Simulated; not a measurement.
# Band-structure calculation, with input and output: MnSe (part 1 of 2)

MnSe (4 atoms in the cell), computed with DFT, PBE, PAW with the program's default frozen-core files, scalar-relativistic, spin-polarised.

The structure derives from a Materials Project entry. It belongs to a series of runs on one base structure; here: exchange couplings and spin waves by the force theorem, PAW files. Figures and captions count atoms from 1; the log counts them from 0 in places.

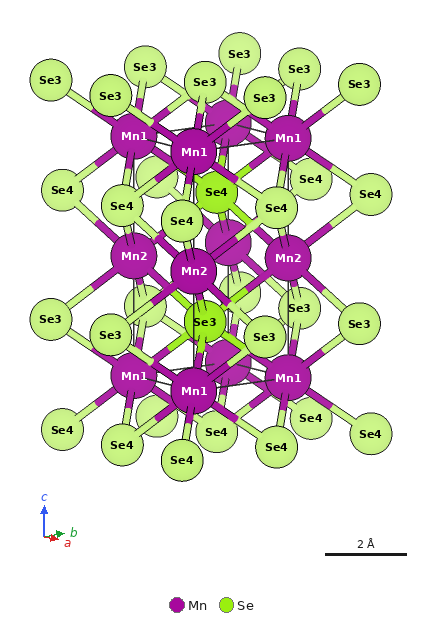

**Figure 1.** The structure as given in the input (ball-and-stick view of the cell of the calculation, seen slightly off an axis; neighbours outside the cell are drawn fainter; atoms are numbered from 1 in the order of the input). Near neighbours in the crystal (not all of them lie inside the picture): Mn has 6 Se at 2.68 Å; Se has 6 Mn at 2.68 Å.

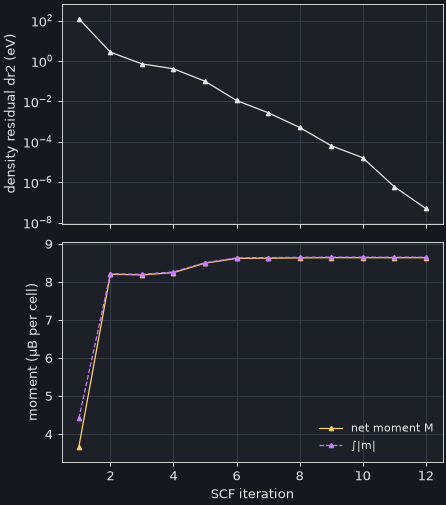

**Figure 2.** Convergence of the self-consistent field: density residual dr2 and magnetic moment against the SCF iteration. The residual falls at every step. The net moment goes from 3.7 to 8.6 μB per cell.

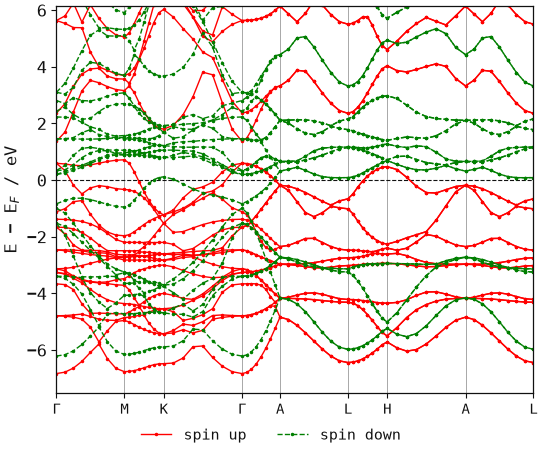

**Figure 3.** Band structure along Γ–M–K–Γ–A–L–H–A–L, with energies from the Fermi level. Bands cross the Fermi level: a metal at this level of theory.

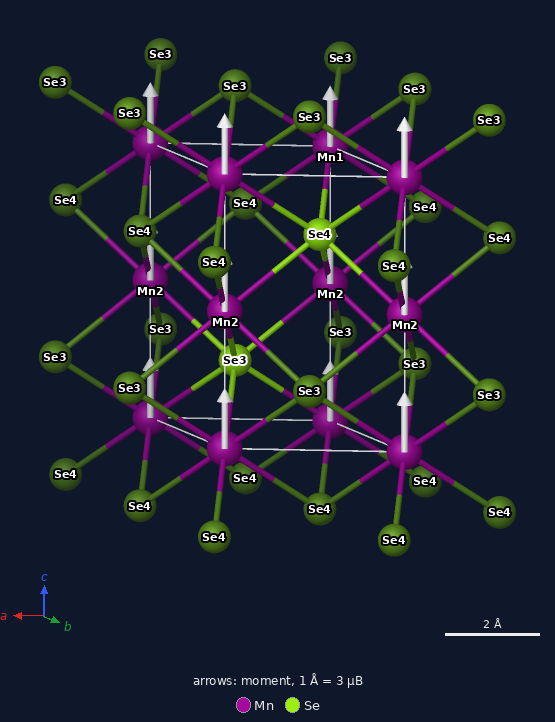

**Figure 4.** Magnetic moments of the sites as white arrows (ball-and-stick view of the cell of the calculation, seen at an oblique angle; neighbours outside the cell are drawn fainter; atoms are numbered from 1 in the order of the input); small moments hardly show. The run is collinear, so the axis drawn is arbitrary. Site moments: Mn1, Mn2 (3.97 μB); Se3, Se4 (0.07 μB). They are counted near the atoms and needn't add up to the moment of the cell.

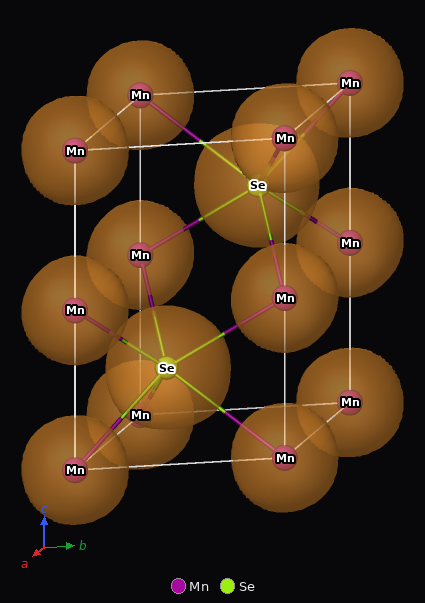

**Figure 5.** Isosurface of the valence electron density at 0.4 e/Å³ (orange), seen slightly off an axis. Sticks mark near contacts. The outline is the cell set on symmetry axes. At this value the density breaks into separate islands; it holds about 85 % of the electrons treated as valence (semicore included). It is pinched off along the Mn–Se (2.68 Å) contacts. On the grid the lowest density along these lines, outside the cores, is 0.28 e/Å³ (Mn–Se, 2.68 Å). In a PAW calculation such maps are meaningful between the atoms, not at the nuclei.

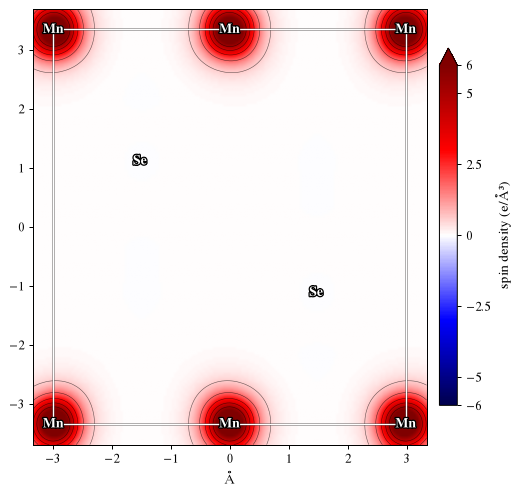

**Figure 6.** Spin density on the (110) plane of the conventional cell. The cell of the calculation (4 atoms) carries 8.6 μB net.

These pictures come from the run below.

**Input**
```yaml
crystal:
  lattice:
    - [3.8593697997, 0.0, 0.0]
    - [-1.9296848998, 3.3423122891, 0.0]
    - [0.0, 0.0, 5.972411]
  atoms:
    - { symbol: Mn, position: [0.0, 0.0, 0.0], spin: 4.0 }
    - { symbol: Mn, position: [0.0, 0.0, 0.5], spin: 4.0 }
    - { symbol: Se, position: [0.6666666667, 0.3333333333, 0.25] }
    - { symbol: Se, position: [0.3333333333, 0.6666666667, 0.75] }
magnetization:
  spin_polarized: true
kpoints:
  mp_grid: { grid: [12, 12, 5] }
  band_path:
    path:
      - [0.0, 0.0, 0.0]
      - [0.5, 0.0, 0.0]
      - [0.3333333333, 0.3333333333, 0.0]
      - [0.0, 0.0, 0.0]
      - [0.0, 0.0, 0.5]
      - [0.5, 0.0, 0.5]
      - [0.3333333333, 0.3333333333, 0.5]
      - [0.0, 0.0, 0.5]
      - [0.5, 0.0, 0.5]
    npoints: 8
scf:
  occupations: { method: fermi_dirac, width: 0.05 }
  lower_state_search: "off"
hamiltonian:
  xc: pbe
  pseudopotentials: { kind: paw }
output:
  eigenvalues: false
  eigenstates:
    nscf_kmesh: { grid: [12, 12, 5] }
    top_band: c51
    exchange_couplings: { magnetic: [{ species: Mn }] }
  write_density: true
  write_potential: true
  elf: true
  volumetric_format: npy
```

Launched with:
```bash
dft run input.yaml --threads 2 --pin off --max-ram 6144MiB --backend cpu --events-out ev --progress --plain --runs-dir out
```

**Log**
```
settings of this run that can trade accuracy for cost: output.eigenvalues: false. Do not mix this run's numbers with those of runs without the same settings; the input reference describes each key
Engine: dft, x86_64-unknown-linux-gnu
Pseudopotentials: kind: paw
Pseudopotential: Mn, paw, valence charge 15, recommended cutoff 420 eV (normal), Mn.paw
Pseudopotential: Se, paw, valence charge 16, recommended cutoff 420 eV (normal), Se.paw
Functional definition: PBE
  parameter kappa = 0.804
  parameter beta = 0.06672455060314922
  exchange = pbe_x(kappa = kappa, mu = beta*pi^2/3)
  correlation = pbe_c(beta = beta)
Crystal: 4 atoms, lattice volume = 77.039 Å³
Basis set: ecut = 420 eV, 1495 PW (Γ)
Bands: 42, of which v1, the nominal top of the filled ones, is band 31 counted from 1 (30 counted from 0)
Symmetry: 24 space group operations
Space group: P63/mmc (ITA 194), of the structure as read, at distance tolerance 4.3e-5 Å
Magnetic group: BNS 194.263 (UNI 1493), of the structure as read, at distance tolerance 4.3e-5 Å
k-points: 57 of 720
Non-local potential: Mn, projectors of the file, l = 0: 3, l = 1: 2, l = 2: 3, l = 3: 1
Non-local potential: Se, projectors of the file, l = 0: 2, l = 1: 2, l = 2: 3, l = 3: 1
PAW form: soft (Blöchl's): semilocal exchange-correlation on the pseudo side does not see the compensation charge
PAW one-centre angular grid: Mn, 590 points (default); XC on 64 Gauss nodes
PAW one-centre angular grid: Se, 590 points (default); XC on 64 Gauss nodes
Initial density: superposition of atomic densities (chi_scale 0.1, normalization cell, long waves kept (reshape's long-wave potential 0.00 eV rms))
Starting moments: Σ|m| = 8 μB on 2 of 4 sites
Initial wavefunctions: pseudopotential atomic-orbital guess
Functional: x = pbe(κ = 0.804, μ = 0.2195149727645171), c = pbe(β = 0.06672455060314922)
```

Time and hardware: the run behind this (4 atoms in its input) took 4.1 min of wall time on 2 threads of AMD EPYC 9R45 (Zen 5), with a peak memory of 2.3 GiB. The host was shared with other jobs. The program was a development build.
